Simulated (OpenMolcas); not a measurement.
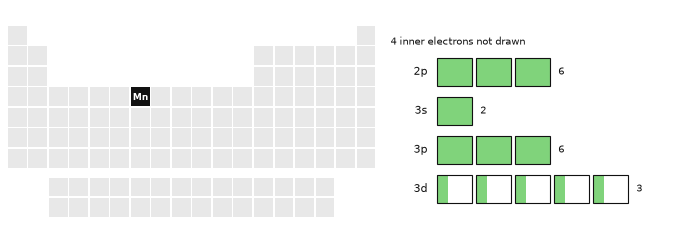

*Left, the place of manganese in the periodic table; right, the outer shells of the leading configuration of the lowest level: a box for each of the 2l + 1 orbitals, shaded by the share of the shell that is filled, with the electron count at the right.*

## Mn⁴⁺: multiconfigurational calculation

- system: Mn⁴⁺, among 6 point charges of −1.6 e at 1.78 Å, trigonal prism (D3h), whose field is part of the energies.
- method: state-averaged SS-CASPT2, IPEA shift 0.25, imaginary shift 0.1 hartree, closed shells 3s 3p correlated, active space 3 electrons in the shell 3d, basis ANO-RCC-VDZP, DKH2 scalar Hamiltonian, spin-orbit coupling by RASSI with atomic mean-field integrals (OpenMolcas)

## Summary

- outcome: converged
- energy of the lowest spin-free term: −1165.21649 hartree
- energy of the lowest spin-orbit level: −1165.21763 hartree
- CASPT2 correlation energy: −0.2302 hartree
- largest spread among components of a term: 135.8 cm⁻¹
- lowest reference weight: 0.959
- hardware: 1 thread of Arm Neoverse V1, 24 GiB of memory available, shared host
- wall time: 4.1 s

## Remarks

The components of ⁴E, which symmetry makes degenerate, are split by 136 cm⁻¹ in CASPT2. This is an artefact; the levels of such states rest on averages and are uncertain by about as much. Limits: point charges lack covalency, field too small at true ligand charges.

## Input
```
&GATEWAY
Coord
1

Mn 0.0 0.0 0.0
Basis=ANO-RCC-VDZP
Group=NoSym
NoMove
AngMom=0.0 0.0 0.0
AMFI
XField
6 Angstrom 0
1.345419 0.000000 1.165439 -1.600000
-0.672710 1.165167 1.165439 -1.600000
-0.672710 -1.165167 1.165439 -1.600000
1.345419 0.000000 -1.165439 -1.600000
-0.672710 1.165167 -1.165439 -1.600000
-0.672710 -1.165167 -1.165439 -1.600000
&SEWARD
&RASSCF
FileOrb=start.orb
Symmetry=1
Spin=4
nActEl=3 0 0
Inactive=9
Ras2=5
CIRoot=10 10 1
SDav=10
CIMx=300
Iter=120 100
PrWF=0.3
OrbListing=Nothing
MaxOrb=0
>>> COPY $Project.JobIph JOB001
&RASSCF
FileOrb=start.orb
Symmetry=1
Spin=2
nActEl=3 0 0
Inactive=9
Ras2=5
CIRoot=40 40 1
SDav=40
CIMx=300
Iter=120 100
PrWF=0.3
OrbListing=Nothing
MaxOrb=0
>>> COPY $Project.JobIph JOB002
&RASSI
NrOfJobIphs=2 10 40
1 2 3 4 5 6 7 8 9 10
1 2 3 4 5 6 7 8 9 10 11 12 13 14 15 16 17 18 19 20 21 22 23 24 25 26 27
28 29 30 31 32 33 34 35 36 37 38 39 40
IphNames
JOB001
JOB002
EJob
SpinOrbit
DIPRint=1.0
SOCoupling=1000.0
Subsets=2
Property=9
'ANGMOM' 1 'ANGMOM' 2 'ANGMOM' 3 'MLTPL  1' 1 'MLTPL  1' 2 'MLTPL  1' 3
'AMFI' 1 'AMFI' 2 'AMFI' 3
SOProperty=3
'ANGMOM' 1 'ANGMOM' 2 'ANGMOM' 3
>>> COPY JOB001 $Project.JobIph
&CASPT2
Multistate=10 1 2 3 4 5 6 7 8 9 10
NoMult
Frozen=5
IPEA=0.25
Imaginary=0.1
MaxIter=60
WThr=0.0 0.3 0.05
PrWF=0.5
NoMix
>>> COPY JOB002 $Project.JobIph
&CASPT2
Multistate=40 1 2 3 4 5 6 7 8 9 10 11 12 13 14 15 16 17 18 19 20 21 22
23 24 25 26 27 28 29 30 31 32 33 34 35 36 37 38 39 40
NoMult
Frozen=5
IPEA=0.25
Imaginary=0.1
MaxIter=60
WThr=0.0 0.3 0.05
PrWF=0.5
NoMix
```

The file start.orb holds starting orbitals from an earlier step. A driver script formed the levels outside the program, from RASSI's spin-orbit matrix and the CASPT2 energies (for multi-state variants, the effective Hamiltonian), averaged over the components of each term or state. The log and the time are those of the CASPT2 step.

Launched with:
```bash
OMP_NUM_THREADS=1 MOLCAS_MEM=1689 MOLCAS_PROJECT=a pymolcas a.inp > a.log  # once for each step of the input, in one work folder
```

## Output (extracts)
```
--- CASPT2 ---
Orbital specifications:
      -----------------------

      Symmetry species                           1
                                                 a
      Frozen orbitals                            5
      Inactive orbitals                          4
      Active orbitals                            5
      Secondary orbitals                        20
      Deleted orbitals                           0
      Number of basis functions                 34
Type of calculation                        SS-CASPT2
      Fock operator                              state-specific
      IPEA shift                                 0.25
      Real shift                                 0.00
      Imaginary shift                            0.10
      The input orbitals will be transformed to quasi-canonical
Reference energy:       -1164.9863268276
      E2 (Non-variational):      -0.2301069383
      Shift correction:          -0.0000554665
      E2 (Variational):          -0.2301624048
      Total energy:           -1165.2164892324
      Residual norm:              0.0000002992
      Reference weight:           0.96708
      Contributions to the CASPT2 correlation energy
      Active & Virtual Only:         -0.0121688250
      One Inactive Excited:          -0.1005480200
      Two Inactive Excited:          -0.1173900933
Reference energy:       -1164.9770631541
      E2 (Non-variational):      -0.2311766754
      Shift correction:          -0.0000565937
      E2 (Variational):          -0.2312332692
      Total energy:           -1165.2082964233
      Residual norm:              0.0000003974
      Reference weight:           0.96669
      Contributions to the CASPT2 correlation energy
      Active & Virtual Only:         -0.0121853844
      One Inactive Excited:          -0.1010672589
      Two Inactive Excited:          -0.1179240322
::    CASPT2 Root  1     Total energy:  -1165.21648923
::    CASPT2 Root  2     Total energy:  -1165.20829642
::    CASPT2 Root  3     Total energy:  -1165.20829635
::    CASPT2 Root  4     Total energy:  -1165.20196676
::    CASPT2 Root  5     Total energy:  -1165.20195898
::    CASPT2 Root  6     Total energy:  -1165.19081325
::    CASPT2 Root  7     Total energy:  -1165.19019432
::    CASPT2 Root  8     Total energy:  -1165.13180896
::    CASPT2 Root  9     Total energy:  -1165.13180884
::    CASPT2 Root 10     Total energy:  -1165.10472491
--- CASPT2 ---
Orbital specifications:
      -----------------------

      Symmetry species                           1
                                                 a
      Frozen orbitals                            5
      Inactive orbitals                          4
      Active orbitals                            5
      Secondary orbitals                        20
      Deleted orbitals                           0
      Number of basis functions                 34
Type of calculation                        SS-CASPT2
      Fock operator                              state-specific
      IPEA shift                                 0.25
      Real shift                                 0.00
      Imaginary shift                            0.10
      The input orbitals will be transformed to quasi-canonical
Reference energy:       -1164.8897345102
      E2 (Non-variational):      -0.2375243052
      Shift correction:          -0.0000631515
      E2 (Variational):          -0.2375874568
      Total energy:           -1165.1273219669
      Residual norm:              0.0000002497
      Reference weight:           0.96518
      Contributions to the CASPT2 correlation energy
      Active & Virtual Only:         -0.0136574435
      One Inactive Excited:          -0.1062112838
      Two Inactive Excited:          -0.1176555779
Reference energy:       -1164.8897345102
      E2 (Non-variational):      -0.2377458376
      Shift correction:          -0.0000631960
      E2 (Variational):          -0.2378090336
      Total energy:           -1165.1275435438
      Residual norm:              0.0000002444
      Reference weight:           0.96513
      Contributions to the CASPT2 correlation energy
      Active & Virtual Only:         -0.0136407676
      One Inactive Excited:          -0.1062032915
      Two Inactive Excited:          -0.1179017785
::    CASPT2 Root  1     Total energy:  -1165.12732197
::    CASPT2 Root  2     Total energy:  -1165.12754354
::    CASPT2 Root  3     Total energy:  -1165.12337989
::    CASPT2 Root  4     Total energy:  -1165.12334336
::    CASPT2 Root  5     Total energy:  -1165.12089347
::    CASPT2 Root  6     Total energy:  -1165.12092035
::    CASPT2 Root  7     Total energy:  -1165.12030227
::    CASPT2 Root  8     Total energy:  -1165.11657624
::    CASPT2 Root  9     Total energy:  -1165.11657597
::    CASPT2 Root 10     Total energy:  -1165.09718913
::    CASPT2 Root 11     Total energy:  -1165.09718915
::    CASPT2 Root 12     Total energy:  -1165.10382487
::    CASPT2 Root 13     Total energy:  -1165.09927022
::    CASPT2 Root 14     Total energy:  -1165.09926995
::    CASPT2 Root 15     Total energy:  -1165.08516818
::    CASPT2 Root 16     Total energy:  -1165.08523465
::    CASPT2 Root 17     Total energy:  -1165.08517345
::    CASPT2 Root 18     Total energy:  -1165.08516823
::    CASPT2 Root 19     Total energy:  -1165.08190080
::    CASPT2 Root 20     Total energy:  -1165.08189736
::    CASPT2 Root 21     Total energy:  -1165.08102806
::    CASPT2 Root 22     Total energy:  -1165.08102755
::    CASPT2 Root 23     Total energy:  -1165.09060582
::    CASPT2 Root 24     Total energy:  -1165.06924853
::    CASPT2 Root 25     Total energy:  -1165.07328432
::    CASPT2 Root 26     Total energy:  -1165.07328403
::    CASPT2 Root 27     Total energy:  -1165.07972828
::    CASPT2 Root 28     Total energy:  -1165.07973231
::    CASPT2 Root 29     Total energy:  -1165.01617234
::    CASPT2 Root 30     Total energy:  -1165.01612298
```

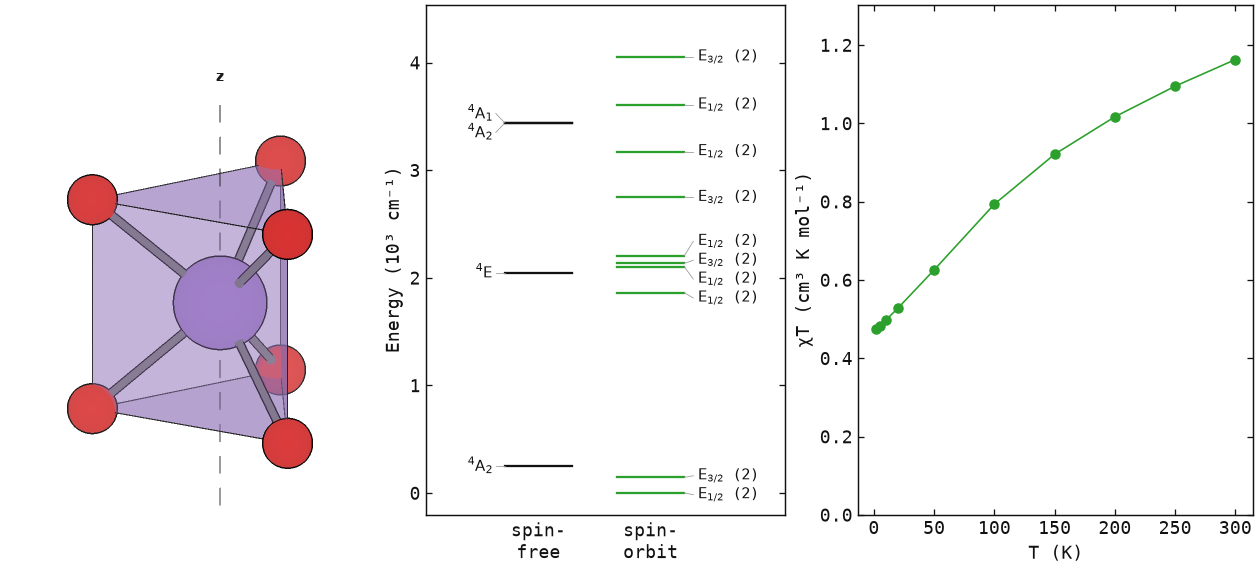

*Mn⁴⁺ (3d³) among 6 point charges of −1.6 e at 1.78 Å, arranged as: trigonal prism (D3h), with its levels and susceptibility. Labels give the representation in O, Td, D4 or D3 as the site allows (double group for half-integer spin) where it could be assigned and, in brackets, the degeneracy; spin-free states, where drawn, share the zero of the spin-orbit levels. Powder susceptibility by Van Vleck's formula.*

The ground level is E₁/₂, a Kramers doublet, 100 % from states of spin multiplicity 4. Its principal g values are 1.98, 2.35 and 2.35. The next level lies at 145 cm⁻¹ (E₃/₂). The lowest spin-free state is ⁴A₂, from the free-ion F term; of the same spin there follow at 1,800 cm⁻¹ (⁴E), 3,190 cm⁻¹ (⁴A₂) and 3,190 cm⁻¹ (⁴A₁) above it. χT is 0.473 cm³ K mol⁻¹ at 2 K and 1.16 at 300 K, an effective moment of 3.05 μB.
